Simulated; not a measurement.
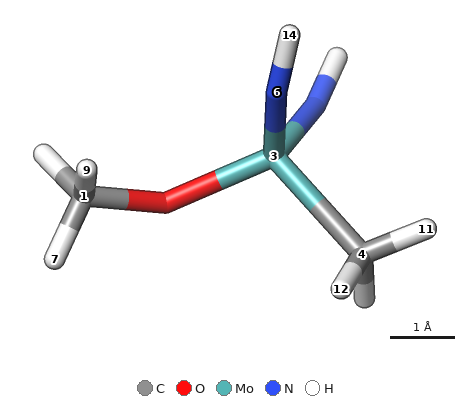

The starting structure (stick view, seen at a tilt; atoms are numbered from 1 in the order of the input). Sticks mark near contacts. Bond lengths as drawn: C–H 1.09 to 1.10 Å, C–Mo 2.11 Å, C–O 1.40 Å, H–N 1.01 Å, Mo–N 1.73 Å and Mo–O 1.87 Å.

# Run report: C₂H₈MoN₂O, molecular dynamics (part 1 of 3)

- system: C₂H₈MoN₂O, SMILES C[O][Mo]([CH3])(=[NH])=[NH]
- method: RKS BLYP/def2-SVP

The geometry comes from this level: PBE0-D4/def2-TZVP. Figures and captions count atoms from 1; the log counts them from 0 in places.

**Input**
```yaml
crystal:
  periodic: [false, false, false]
  atoms:
    - {symbol: C, position_ang: [-2.165539, 1.252231, -0.359516]}
    - {symbol: O, position_ang: [-0.994175, 0.602285, -0.766539]}
    - {symbol: Mo, position_ang: [0.609499, 0.058245, 0.026393]}
    - {symbol: C, position_ang: [0.841823, -2.033457, -0.169005]}
    - {symbol: N, position_ang: [2.009557, 0.710921, -0.744753]}
    - {symbol: N, position_ang: [0.627681, 0.331835, 1.734388]}
    - {symbol: H, position_ang: [-3.022891, 0.771578, -0.840038]}
    - {symbol: H, position_ang: [-2.139574, 2.301845, -0.669557]}
    - {symbol: H, position_ang: [-2.296040, 1.204855, 0.726668]}
    - {symbol: H, position_ang: [0.849543, -2.283317, -1.233569]}
    - {symbol: H, position_ang: [1.772110, -2.378774, 0.283035]}
    - {symbol: H, position_ang: [0.000437, -2.527983, 0.324107]}
    - {symbol: H, position_ang: [2.848576, 1.258244, -0.869055]}
    - {symbol: H, position_ang: [1.059012, 0.731482, 2.557450]}
basis:
  gaussian: {orbitals: def2-SVP}
hamiltonian: {xc: {name: BLYP}}
md: {timestep: 1 fs, n_steps: 50, ensemble: nve, temperature: 300, initial_velocities: maxwell_boltzmann, seed: 976}
```

Hardware: 4 threads of Arm Neoverse V2, 23 GiB of memory available, shared host.

Run as:
```bash
dft run in.yaml --threads 4 --pin off --events-out ev --progress --plain --max-ram 11315MiB
```

**Log**
```
Functional definition: BLYP
  name "BLYP"
  cite "Becke, Phys. Rev. A 38, 3098 (1988) doi:10.1103/PhysRevA.38.3098"
  cite "Lee, Yang & Parr, Phys. Rev. B 37, 785 (1988) doi:10.1103/PhysRevB.37.785"
  parameter beta = 0.0042
  parameter a = 0.04918
  parameter b = 0.132
  parameter c = 0.2533
  parameter d = 0.349
  exchange = b88_x(beta = beta)
  correlation = lyp_c(a = a, b = b, c = c, d = d)
1570 factors; their error is unknown
mean field evaluation 1: about -9047.9630 eV, gradient 1.3e2 eV
mean field evaluation 2: about -8836.7057 eV, gradient 2.9e2 eV
mean field evaluation 4: about -9079.2151 eV, gradient 2.6e1 eV
mean field evaluation 8: about -9080.5999 eV, gradient 2.8e0 eV
mean field evaluation 16: about -9080.5521 eV, gradient 2.5e-2 eV
mean field -9080.55212322 eV, -333.7041355089 hartree, gradient 4.4e-5 eV, S^2 0.000000; 0 other end points of the search recorded, 0 dependent functions left out
the calculation of the forces begins
reference -9080.55258898 eV, -333.7041526255 hartree; 28, 28 occupied and 113, 113 virtual orbitals, 1570 factors
md step     0: t =     0.00 fs  T =   300.0 K  F+E_penalty+E_count = -9080.55212322 eV  E_kin = 0.465336 eV  conserved = -9080.08678722 eV  (36 SCF iters)
these checks for a lower state are left out or cut short: starts, cluster_reference, orbital_swaps, neighbouring_geometries, increment
1570 factors; their error is unknown
mean field -9080.49621815 eV, -333.7020810357 hartree, gradient 2.0e-5 eV, S^2 0.000000; 0 other end points of the search recorded, 0 dependent functions left out
the calculation of the forces begins
reference -9080.49668449 eV, -333.7020981734 hartree; 28, 28 occupied and 113, 113 virtual orbitals, 1570 factors
md step     1: t =     1.00 fs  T =   267.7 K  F+E_penalty+E_count = -9080.49621815 eV  E_kin = 0.415215 eV  conserved = -9080.08100363 eV  (37 SCF iters)
[... from here on the SCF iterations and repeated set-up lines of each step are left out, up to the last step ...]
md step     2: t =     2.00 fs  T =   239.1 K  F+E_penalty+E_count = -9080.44801862 eV  E_kin = 0.370848 eV  conserved = -9080.07717071 eV  (37 SCF iters)
md step     3: t =     3.00 fs  T =   243.7 K  F+E_penalty+E_count = -9080.46005163 eV  E_kin = 0.378033 eV  conserved = -9080.08201832 eV  (37 SCF iters)
md step     4: t =     4.00 fs  T =   247.0 K  F+E_penalty+E_count = -9080.46814817 eV  E_kin = 0.383123 eV  conserved = -9080.08502555 eV  (36 SCF iters)
md step     5: t =     5.00 fs  T =   220.6 K  F+E_penalty+E_count = -9080.42452382 eV  E_kin = 0.342115 eV  conserved = -9080.08240870 eV  (37 SCF iters)
md step     6: t =     6.00 fs  T =   182.0 K  F+E_penalty+E_count = -9080.36135213 eV  E_kin = 0.282315 eV  conserved = -9080.07903699 eV  (37 SCF iters)
md step     7: t =     7.00 fs  T =   161.4 K  F+E_penalty+E_count = -9080.32831736 eV  E_kin = 0.250413 eV  conserved = -9080.07790444 eV  (37 SCF iters)
md step     8: t =     8.00 fs  T =   170.4 K  F+E_penalty+E_count = -9080.34351252 eV  E_kin = 0.264236 eV  conserved = -9080.07927670 eV  (36 SCF iters)
md step     9: t =     9.00 fs  T =   195.7 K  F+E_penalty+E_count = -9080.38585815 eV  E_kin = 0.303566 eV  conserved = -9080.08229224 eV  (37 SCF iters)
md step    10: t =    10.00 fs  T =   211.8 K  F+E_penalty+E_count = -9080.41224611 eV  E_kin = 0.328537 eV  conserved = -9080.08370889 eV  (37 SCF iters)
md step    11: t =    11.00 fs  T =   208.1 K  F+E_penalty+E_count = -9080.40493397 eV  E_kin = 0.322818 eV  conserved = -9080.08211641 eV  (37 SCF iters)
md step    12: t =    12.00 fs  T =   196.8 K  F+E_penalty+E_count = -9080.38654062 eV  E_kin = 0.305263 eV  conserved = -9080.08127785 eV  (37 SCF iters)
md step    13: t =    13.00 fs  T =   188.1 K  F+E_penalty+E_count = -9080.37267330 eV  E_kin = 0.291807 eV  conserved = -9080.08086672 eV  (37 SCF iters)
md step    14: t =    14.00 fs  T =   184.8 K  F+E_penalty+E_count = -9080.36776158 eV  E_kin = 0.286639 eV  conserved = -9080.08112213 eV  (38 SCF iters)
md step    15: t =    15.00 fs  T =   182.5 K  F+E_penalty+E_count = -9080.36514630 eV  E_kin = 0.283055 eV  conserved = -9080.08209093 eV  (38 SCF iters)
md step    16: t =    16.00 fs  T =   173.5 K  F+E_penalty+E_count = -9080.35067530 eV  E_kin = 0.269177 eV  conserved = -9080.08149852 eV  (38 SCF iters)
md step    17: t =    17.00 fs  T =   161.6 K  F+E_penalty+E_count = -9080.33080879 eV  E_kin = 0.250677 eV  conserved = -9080.08013206 eV  (37 SCF iters)
md step    18: t =    18.00 fs  T =   157.0 K  F+E_penalty+E_count = -9080.32362224 eV  E_kin = 0.243599 eV  conserved = -9080.08002371 eV  (37 SCF iters)
md step    19: t =    19.00 fs  T =   162.4 K  F+E_penalty+E_count = -9080.33233630 eV  E_kin = 0.251924 eV  conserved = -9080.08041183 eV  (40 SCF iters)
md step    20: t =    20.00 fs  T =   178.5 K  F+E_penalty+E_count = -9080.35612752 eV  E_kin = 0.276889 eV  conserved = -9080.07923869 eV  (37 SCF iters)
md step    21: t =    21.00 fs  T =   212.8 K  F+E_penalty+E_count = -9080.41051208 eV  E_kin = 0.330020 eV  conserved = -9080.08049244 eV  (37 SCF iters)
md step    22: t =    22.00 fs  T =   250.8 K  F+E_penalty+E_count = -9080.47431071 eV  E_kin = 0.389035 eV  conserved = -9080.08527542 eV  (35 SCF iters)
md step    23: t =    23.00 fs  T =   257.8 K  F+E_penalty+E_count = -9080.48447783 eV  E_kin = 0.399849 eV  conserved = -9080.08462926 eV  (37 SCF iters)
md step    24: t =    24.00 fs  T =   239.3 K  F+E_penalty+E_count = -9080.45042635 eV  E_kin = 0.371107 eV  conserved = -9080.07931920 eV  (37 SCF iters)
md step    25: t =    25.00 fs  T =   236.1 K  F+E_penalty+E_count = -9080.44479319 eV  E_kin = 0.366284 eV  conserved = -9080.07850912 eV  (37 SCF iters)
md step    26: t =    26.00 fs  T =   256.8 K  F+E_penalty+E_count = -9080.48066873 eV  E_kin = 0.398395 eV  conserved = -9080.08227373 eV  (37 SCF iters)
md step    27: t =    27.00 fs  T =   270.5 K  F+E_penalty+E_count = -9080.50419777 eV  E_kin = 0.419612 eV  conserved = -9080.08458560 eV  (37 SCF iters)
md step    28: t =    28.00 fs  T =   253.1 K  F+E_penalty+E_count = -9080.47664146 eV  E_kin = 0.392542 eV  conserved = -9080.08409928 eV  (37 SCF iters)
md step    29: t =    29.00 fs  T =   209.6 K  F+E_penalty+E_count = -9080.40564008 eV  E_kin = 0.325079 eV  conserved = -9080.08056130 eV  (36 SCF iters)
md step    30: t =    30.00 fs  T =   175.3 K  F+E_penalty+E_count = -9080.34809481 eV  E_kin = 0.271853 eV  conserved = -9080.07624210 eV  (37 SCF iters)
md step    31: t =    31.00 fs  T =   184.0 K  F+E_penalty+E_count = -9080.36418466 eV  E_kin = 0.285477 eV  conserved = -9080.07870798 eV  (37 SCF iters)
md step    32: t =    32.00 fs  T =   215.8 K  F+E_penalty+E_count = -9080.41922790 eV  E_kin = 0.334700 eV  conserved = -9080.08452791 eV  (37 SCF iters)
md step    33: t =    33.00 fs  T =   221.9 K  F+E_penalty+E_count = -9080.42970204 eV  E_kin = 0.344207 eV  conserved = -9080.08549468 eV  (37 SCF iters)
md step    34: t =    34.00 fs  T =   192.2 K  F+E_penalty+E_count = -9080.37972859 eV  E_kin = 0.298167 eV  conserved = -9080.08156209 eV  (36 SCF iters)
md step    35: t =    35.00 fs  T =   162.4 K  F+E_penalty+E_count = -9080.32906127 eV  E_kin = 0.251900 eV  conserved = -9080.07716101 eV  (37 SCF iters)
md step    36: t =    36.00 fs  T =   170.2 K  F+E_penalty+E_count = -9080.34208816 eV  E_kin = 0.263975 eV  conserved = -9080.07811286 eV  (37 SCF iters)
md step    37: t =    37.00 fs  T =   206.1 K  F+E_penalty+E_count = -9080.40358639 eV  E_kin = 0.319702 eV  conserved = -9080.08388436 eV  (37 SCF iters)
md step    38: t =    38.00 fs  T =   221.8 K  F+E_penalty+E_count = -9080.43033655 eV  E_kin = 0.344038 eV  conserved = -9080.08629817 eV  (37 SCF iters)
md step    39: t =    39.00 fs  T =   197.4 K  F+E_penalty+E_count = -9080.38776879 eV  E_kin = 0.306216 eV  conserved = -9080.08155251 eV  (37 SCF iters)
md step    40: t =    40.00 fs  T =   169.6 K  F+E_penalty+E_count = -9080.34077086 eV  E_kin = 0.263110 eV  conserved = -9080.07766101 eV  (38 SCF iters)
md step    41: t =    41.00 fs  T =   170.9 K  F+E_penalty+E_count = -9080.34469736 eV  E_kin = 0.265129 eV  conserved = -9080.07956832 eV  (40 SCF iters)
md step    42: t =    42.00 fs  T =   190.2 K  F+E_penalty+E_count = -9080.37648791 eV  E_kin = 0.295084 eV  conserved = -9080.08140355 eV  (38 SCF iters)
md step    43: t =    43.00 fs  T =   208.6 K  F+E_penalty+E_count = -9080.40555472 eV  E_kin = 0.323624 eV  conserved = -9080.08193086 eV  (38 SCF iters)
md step    44: t =    44.00 fs  T =   217.8 K  F+E_penalty+E_count = -9080.42053216 eV  E_kin = 0.337907 eV  conserved = -9080.08262493 eV  (37 SCF iters)
md step    45: t =    45.00 fs  T =   213.3 K  F+E_penalty+E_count = -9080.41335887 eV  E_kin = 0.330927 eV  conserved = -9080.08243199 eV  (37 SCF iters)
md step    46: t =    46.00 fs  T =   200.0 K  F+E_penalty+E_count = -9080.39089747 eV  E_kin = 0.310160 eV  conserved = -9080.08073712 eV  (37 SCF iters)
md step    47: t =    47.00 fs  T =   191.9 K  F+E_penalty+E_count = -9080.37827584 eV  E_kin = 0.297600 eV  conserved = -9080.08067625 eV  (38 SCF iters)
md step    48: t =    48.00 fs  T =   190.3 K  F+E_penalty+E_count = -9080.37765324 eV  E_kin = 0.295150 eV  conserved = -9080.08250360 eV  (38 SCF iters)
md step    49: t =    49.00 fs  T =   183.8 K  F+E_penalty+E_count = -9080.36736934 eV  E_kin = 0.285137 eV  conserved = -9080.08223262 eV  (37 SCF iters)
these checks for a lower state are left out or cut short: starts, cluster_reference, orbital_swaps, neighbouring_geometries, increment
1570 factors; their error is unknown
mean field -9080.34648816 eV, -333.6965785598 hartree, gradient 2.2e-5 eV, S^2 0.000000; 0 other end points of the search recorded, 0 dependent functions left out
the calculation of the forces begins
reference -9080.34696138 eV, -333.6965959506 hartree; 28, 28 occupied and 113, 113 virtual orbitals, 1570 factors
1570 factors; their error is unknown
mean field evaluation 448: about -9080.4080 eV, gradient 3.4e-2 eV
mean field -9080.34648816 eV, -333.6965785598 hartree, gradient 3.0e-5 eV, S^2 0.000000; 1 other end points of the search recorded, 0 dependent functions left out
the calculation of the forces begins
reference -9080.34696138 eV, -333.6965959506 hartree; 28, 28 occupied and 113, 113 virtual orbitals, 1570 factors
md step    50: t =    50.00 fs  T =   170.3 K  F+E_penalty+E_count = -9080.34648816 eV  E_kin = 0.264159 eV  conserved = -9080.08232946 eV  (38 SCF iters)
```

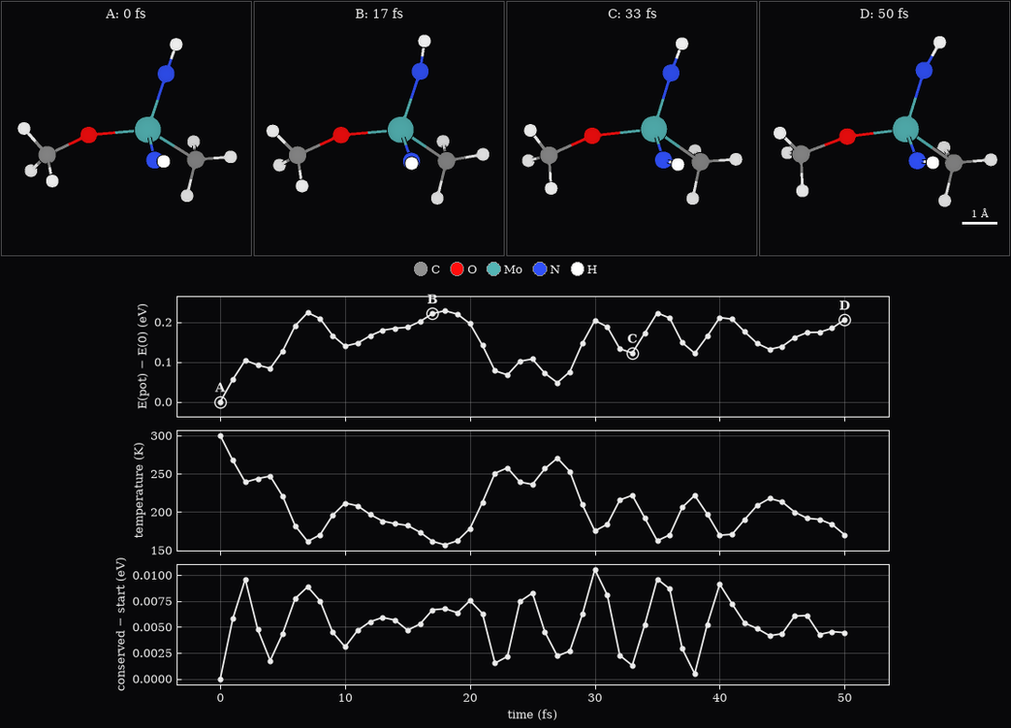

Frames of the molecular dynamics (ball-and-stick, seen at a tilt) above the curves, on which the letters mark them. The trajectory kept here has 51 frames over 50 fs. The temperature starts at 300 K, ranges from 157 to 300 K and averages 203 K over the second half. The potential energy ends 0.206 eV above its first value. The conserved quantity stays within 0.011 eV. After an unweighted best fit of the last frame on the first, the root-mean-square displacement is 0.30 Å, and H9 has moved furthest (0.66 Å).

```
Total energy: -9080.34696138 eV, -333.6965959506 hartree
Atom 0 at    -2.307084     1.225685    -0.520368 Å, force     0.501873    -0.924323    -0.626765 eV/Å
Atom 1 at    -1.012189     0.590933    -0.693689 Å, force    -1.034704     0.786095    -0.029145 eV/Å
Atom 2 at     0.621761     0.086075     0.041495 Å, force     2.321992    -0.000892     0.978806 eV/Å
Atom 3 at     0.739998    -2.138699    -0.175969 Å, force    -0.818668     0.471066    -0.489175 eV/Å
Atom 4 at     2.060628     0.765965    -0.813873 Å, force    -2.968154    -1.726380     0.981956 eV/Å
Atom 5 at     0.764735     0.280536     1.821225 Å, force     0.140909    -0.176089    -0.874675 eV/Å
Atom 6 at    -2.879831     0.866697    -1.415876 Å, force    -0.089154     0.578813     0.269670 eV/Å
Atom 7 at    -2.233556     2.347357    -0.480151 Å, force     0.005911    -0.547441    -0.032462 eV/Å
Atom 8 at    -2.814367     0.795877     0.370336 Å, force     0.048739     0.313539     0.139065 eV/Å
Atom 9 at     0.499970    -2.322492    -1.279632 Å, force     0.422709    -0.009991     0.911838 eV/Å
Atom 10 at     1.689932    -2.620292     0.140590 Å, force    -0.078725     0.167230    -0.218615 eV/Å
Atom 11 at    -0.100975    -2.579569     0.440765 Å, force     0.459675     0.322449    -0.312896 eV/Å
Atom 12 at     2.971815     1.112638    -0.992136 Å, force     1.441951     0.760806    -0.228634 eV/Å
Atom 13 at     1.342670     0.527072     2.654737 Å, force    -0.354354    -0.014880    -0.468968 eV/Å
Dipole moment:    -0.197438     0.223049     0.099744 e Å
```

**Trajectory as extended XYZ (Å, eV, eV/Å), 33 of the 51 frames kept, from step=0 to step=50**
```
14
Properties=species:S:1:pos:R:3:forces:R:3 step=0 time_fs=0.0 energy=-9080.55212 temperature=300.0
C    -2.1655    1.2522   -0.3595   -0.0411   0.0313  -0.0661
O    -0.9942    0.6023   -0.7665   -0.1846  -0.0799  -0.4892
Mo    0.6095    0.0582    0.0264   -0.5559  -0.6670  -0.5017
C     0.8418   -2.0335   -0.1690   -0.0224   0.0532  -0.0080
N     2.0096    0.7109   -0.7448    0.7525   0.2282  -0.5577
N     0.6277    0.3318    1.7344   -0.2048  -0.0282   0.9876
H    -3.0229    0.7716   -0.8400   -0.5044  -0.2090  -0.2336
H    -2.1396    2.3018   -0.6696   -0.0608   0.5802  -0.1501
H    -2.2960    1.2049    0.7267   -0.1366   0.0044   0.5733
H     0.8495   -2.2833   -1.2336    0.0097  -0.1458  -0.5199
H     1.7721   -2.3788    0.2830    0.4732  -0.2150   0.2245
H     0.0004   -2.5280    0.3241   -0.4050  -0.2667   0.2420
H     2.8486    1.2582   -0.8691    0.6090   0.4144  -0.1464
H     1.0590    0.7315    2.5574    0.2711   0.3002   0.6453
14
Properties=species:S:1:pos:R:3:forces:R:3 step=2 time_fs=2.0 energy=-9080.44802 temperature=239.1
C    -2.1666    1.2435   -0.3726    0.0451  -0.5076   1.7282
O    -1.0024    0.6081   -0.7657    0.4711  -0.6977  -0.5652
Mo    0.6084    0.0573    0.0263   -0.0710  -0.1654  -0.4267
C     0.8368   -2.0191   -0.1648    0.2607  -0.5378   0.5460
N     2.0228    0.7139   -0.7503   -1.0143  -0.8350  -0.1264
N     0.6413    0.3204    1.7408    0.0671   0.4517   1.4603
H    -3.0232    0.7929   -0.8426   -0.9687  -0.4900  -0.5980
H    -2.0882    2.2612   -0.6609   -0.2427   1.8568  -0.4013
H    -2.3111    1.1840    0.7465   -0.0503   0.0970  -0.4111
H     0.7905   -2.2446   -1.2335    0.2755  -0.2339  -0.5254
H     1.7793   -2.3795    0.3178   -0.2295   0.0505  -0.3896
H    -0.0051   -2.5372    0.3244   -0.2221  -0.0419   0.1963
H     2.8205    1.2746   -0.8641    1.7699   1.2246  -0.3003
H     1.0399    0.7744    2.5818   -0.0909  -0.1715  -0.1869
```

Cost: the run behind this (14 atoms in its input) took 1.9 min on 4 threads of Arm Neoverse V2. The machine was shared, so the time is rough. The program was a development build.
